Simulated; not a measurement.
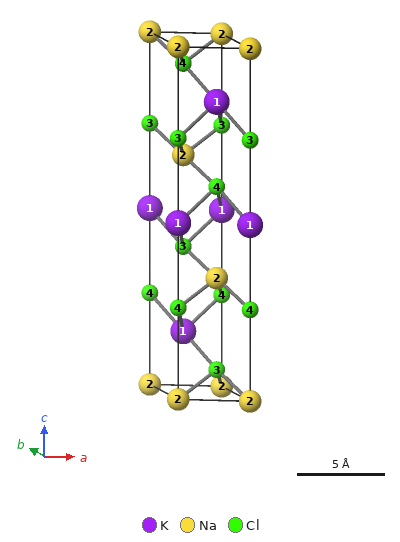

The structure (ball-and-stick view of the cell 3 times as large as that of the calculation, set on its symmetry axes, seen slightly off an axis; atoms are numbered from 1 in the order of the input).

## Single-point calculation of KNaCl$_{2}$

The run: single-point calculation of KNaCl$_{2}$ (4 atoms in the cell). Method and program: DFT LDA, scalar-relativistic, plane waves, PAW, no spin polarisation.

The structure derives from a Materials Project entry. It belongs to a series of runs on one base structure; here: input drawn at random. Figures and captions count atoms from 1; the log counts them from 0 in places.

### The input
```yaml
crystal:
  lattice:
    - [2.0863204489, 1.2045376728, 6.9494889109]
    - [-2.0863204489, 1.2045376728, 6.9494889109]
    - [0.0, -2.4090753456, 6.9494889109]
  atoms:
    - { symbol: K, position: [0.5, 0.5, 0.5] }
    - { symbol: Na, position: [0.0, 0.0, 0.0] }
    - { symbol: Cl, position: [0.7404658, 0.7404658, 0.7404658] }
    - { symbol: Cl, position: [0.2595342, 0.2595342, 0.2595342] }
basis:
  ecutwfc: 420
kpoints:
  mp_grid: { grid: [3, 3, 3] }
hamiltonian:
  xc: pw92
scf:
  occupations: { method: gaussian, width: 0.1 }
output:
  forces: true
  stress: true
  eigenvalues: true
```

Hardware: 1 thread of an x86-64 CPU, shared host.

Run as:
```bash
dft run input.yaml --threads 1 --pin off --max-ram 1331MiB --backend cpu --events-out ev --progress --plain --runs-dir out
```

### What the program printed
```
basis.fft_grid_basis auto: the FFT boxes are laid along the combinations [[1, 0, -1], [0, 1, -1], [0, 0, 1]] of the cell's own vectors, 4.173, 4.173 and 7.355 Å long. The dense box has 30×30×50 points. Along the cell's own vectors, as sized, it would have 50×50×50, 2.78 times as many. Of the 12 symmetry operations that the crystal satisfies within crystal.symmetry.tolerance (time reversal apart; of a slab, those that keep its plane) the dense box along the cell's own vectors carries 12, and the one as laid loses 8 of those. basis.fft_grid_basis: typed keeps the cell's own vectors: state it where this run's energies or levels are differenced outside the engine with another run's, or held beside a run that keeps those vectors.
Engine: dft, x86_64-unknown-linux-gnu
Pseudopotentials: kind: paw
Pseudopotential: K, paw, valence charge 9, recommended cutoff 420 eV (normal), K.paw
Pseudopotential: Na, paw, valence charge 9, recommended cutoff 420 eV (normal), Na.paw
Pseudopotential: Cl, paw, valence charge 7, recommended cutoff 420 eV (normal), Cl.paw
Functional definition: SPW92
  exchange = slater_x
  correlation = pw_c
Crystal: 4 atoms, lattice volume = 104.787 Å³
Basis set: ecut = 420 eV, 2021 PW (Γ), FFT grids on a1−a3, a2−a3, a3
Bands: 20, of which v1, the nominal top of the filled ones, is band 16 counted from 1 (15 counted from 0)
Symmetry: 12 space group operations
Space group: R-3m (ITA 166), of the structure as read, at distance tolerance 4.7e-5 Å
k-points: 6 of 27
Non-local potential: K, projectors of the file, l = 0: 3, l = 1: 2, l = 2: 2
Non-local potential: Na, projectors of the file, l = 0: 3, l = 1: 2, l = 2: 1
Non-local potential: Cl, projectors of the file, l = 0: 2, l = 1: 2, l = 2: 2
PAW form: soft (Blöchl's): semilocal exchange-correlation on the pseudo side does not see the compensation charge
PAW frozen core: K, regenerated for the run's functional, and the local potential with it (the file was generated under x = pbe(κ = 0.804, μ = 0.2195149727645171), c = pbe(β = 0.06672455060314922))
PAW frozen core: Na, regenerated for the run's functional, and the local potential with it (the file was generated under x = pbe(κ = 0.804, μ = 0.2195149727645171), c = pbe(β = 0.06672455060314922))
PAW frozen core: Cl, regenerated for the run's functional, and the local potential with it (the file was generated under x = pbe(κ = 0.804, μ = 0.2195149727645171), c = pbe(β = 0.06672455060314922))
PAW one-centre angular grid: K, 110 points (default); XC on 64 Gauss nodes
PAW one-centre angular grid: Na, 110 points (default); XC on 64 Gauss nodes
PAW one-centre angular grid: Cl, 110 points (default); XC on 64 Gauss nodes
Initial density: superposition of atomic densities (neutral atoms: chi_scale 0, normalization atom), corrected by the library's trained network
Initial wavefunctions: pseudopotential atomic-orbital guess
Functional: x = slater, c = lda
SCF iter   1: F=—  HF=-5058.512215 eV  |F-HF|=—  |Δ(HF+E_count)|=         —  Δρ=6.78e-3  dr2=4.20e-2  ethr=1.77e-3  ⟨swp⟩=6.8  Hψ=613  notcnv=0
preconditioner: auto → Resta (q_TF=auto, 2.239 Å⁻¹)  ε∞=2.7  [insulator: Δε(μ)=4.581 eV  Ē_g=13.059 eV  σ=0.100 eV  W_gap=1.00  n_scr=22 (ndim 8)  ℏωp=17.0 eV  f_vac=0.059  D(μ)=0.00/eV (n_scr^D=0)  ε∞_Penn≈2.7]
SCF iter   2: F=—  HF=-5058.496222 eV  |F-HF|=—  |Δ(HF+E_count)|=   1.60e-2  Δρ=3.10e-3  dr2=7.88e-3  ethr=1.31e-4  ⟨swp⟩=2.2  Hψ=265  notcnv=0
SCF iter   3: F=—  HF=-5058.493819 eV  |F-HF|=—  |Δ(HF+E_count)|=   2.40e-3  Δρ=6.71e-4  dr2=3.54e-4  ethr=2.46e-5  ⟨swp⟩=2.8  Hψ=209  notcnv=0
SCF iter   4: F=—  HF=-5058.493777 eV  |F-HF|=—  |Δ(HF+E_count)|=   4.18e-5  Δρ=1.02e-4  dr2=1.49e-5  ethr=1.11e-6  ⟨swp⟩=2.0  Hψ=210  notcnv=0
SCF iter   5: F=—  HF=-5058.493785 eV  |F-HF|=—  |Δ(HF+E_count)|=   7.71e-6  Δρ=4.02e-5  dr2=1.09e-6  ethr=4.66e-8  ⟨swp⟩=2.8  Hψ=189  notcnv=0
SCF iter   6: F=-5058.493786 eV  HF=-5058.493786 eV  |F-HF|=1.80e-8  |Δ(HF+E_count)|=   1.07e-6  Δρ=5.80e-6  dr2=3.62e-8  ethr=3.13e-10  ⟨swp⟩=6.0  Hψ=538  notcnv=0
SCF 1 converged in 6 iterations: F = -5058.493786 eV  dr2 = 3.62e-8
  greatest PAW one-centre occupation: 0.999 electrons in one spin orbital (limit 2), on the Na atom at site 1 (counted from 0), in its partial waves of l = 0
```

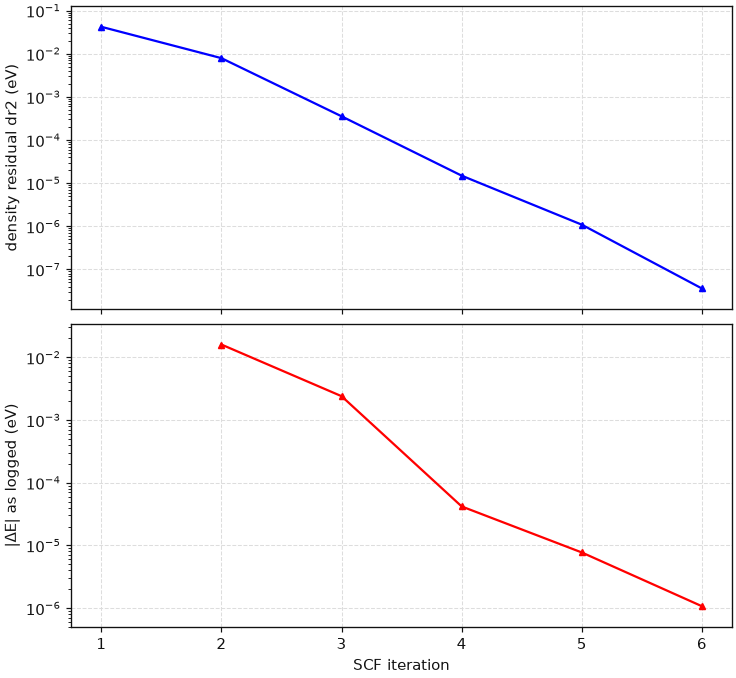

Convergence of the self-consistent field: density residual dr2 and size of the energy change against the SCF iteration. The residual falls at every step.

```
SCF converged after 6 iterations
Free energy (F): -5058.493786 eV
Harris-Foulkes:  -5058.493786 eV  (|F-HF|=1.80e-8)
Internal energy: -5058.493786 eV  (E = F + TS)
E sigma→0 (E₀):  -5058.493786 eV
Fermi energy:    3.251798 eV
--- Per-component energies (eV) ---
  E_band       = -366.775487
  E_kinetic    = 697.246386
  E_local      = -2385.165897  (includes V_loc(G=0)·N_el)
  E_nonlocal   = 192.280024
  E_hartree    = 826.531115
  E_xc         = -383.518901
  E_vxc        = -456.837394  (∫ρ·V_xc dr)
  E_paw        = -2237.913862  (= ΣΔE_a)
  E_vpaw       = -67.359014  (= ΣTr[D̂ρ^β])
  E_aug_tail   = 0.000172  (compensation charges beyond the density's cutoff)
  E_ewald      = -1768.732196
  E_core_change = 0.779373  (= ΣΔE_core)
  E_smearing   = -0.000000  (= −TS)
  E_closure    = 0.000000  (closes the sum)
  Σ components = -5058.493786   (vs F -5058.493786, Δ=0.00e0)
--- Forces (eV/Å), atoms counted from 1 ---
  atom   1  K      0.00000000     0.00000000     0.00000000
  atom   2  Na     0.00000000     0.00000000     0.00000000
  atom   3  Cl     0.00000000    -0.00000000     0.06654921
  atom   4  Cl     0.00000000     0.00000000    -0.06654921
  max |Σ_I F_I| component: 3.87e-31 eV/Å
--- Stress (GPa, compression-positive) ---
       -1.799174       0.000000      -0.000000
        0.000000      -1.799174      -0.000000
       -0.000000      -0.000000      -2.182861
  P = ⅓ Tr σ = -1.9271 GPa (-19.271 kbar)
--- Band table (eV; the first three rows and the last of 6) ---
  k-point 0: bands = ["-47.3780", "-26.0525", "-19.9010", "-19.8762", "-19.8762", "-11.4377", "-11.4179", "-9.7062", "-9.7062", "-9.4980", "-0.6635", "0.5867", "0.5867", "0.9041", "0.9041", "0.9090", "5.5942", "7.9171", "8.6447", "9.6283"]
  k-point 1: bands = ["-47.3778", "-26.0400", "-19.8981", "-19.8866", "-19.8783", "-11.3847", "-11.2771", "-9.7508", "-9.7444", "-9.6193", "-0.3596", "-0.0869", "0.0836", "0.4174", "0.6453", "0.7391", "7.6240", "7.9179", "9.4595", "9.5573"]
  k-point 2: bands = ["-47.3778", "-26.0400", "-19.8981", "-19.8866", "-19.8783", "-11.4232", "-11.2334", "-9.7502", "-9.7445", "-9.6256", "-0.4108", "-0.2433", "0.3498", "0.4643", "0.6319", "0.6902", "7.5211", "7.8043", "8.8340", "9.7124"]
  k-point 5: bands = ["-47.3778", "-26.0400", "-19.8981", "-19.8866", "-19.8783", "-11.3742", "-11.2919", "-9.7445", "-9.7441", "-9.6189", "-0.4653", "-0.2814", "0.4355", "0.4859", "0.6468", "0.6650", "7.5760", "8.0173", "8.4130", "9.5854"]
```

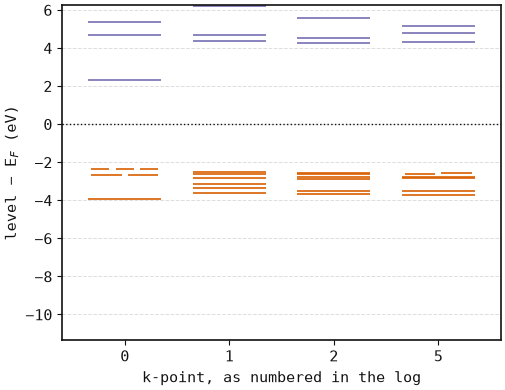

Kohn–Sham levels near the Fermi level (dotted) at the few k-points that the log prints; levels within 0.02 eV of each other stand side by side. Among these points the highest filled and lowest empty levels are 4.69 eV apart, which is the gap on the mesh.

### Key numbers

```json
{"quantity": "outcome", "value": "converged"}
{"quantity": "space group (tolerance 0.01 Å)", "value": "R-3m (166)"}
{"quantity": "electrons treated", "value": "32"}
{"quantity": "free energy", "value": "−5058.4938 eV"}
{"quantity": "Fermi energy", "value": "3.252 eV"}
{"quantity": "gap on the k-point mesh", "value": "4.69 eV"}
{"quantity": "pressure", "value": "−1.93 GPa"}
{"quantity": "largest force (length of the vector)", "value": "0.067 eV/Å"}
{"quantity": "wall time", "value": "2 s"}
{"quantity": "peak memory", "value": "0.32 GiB"}
```
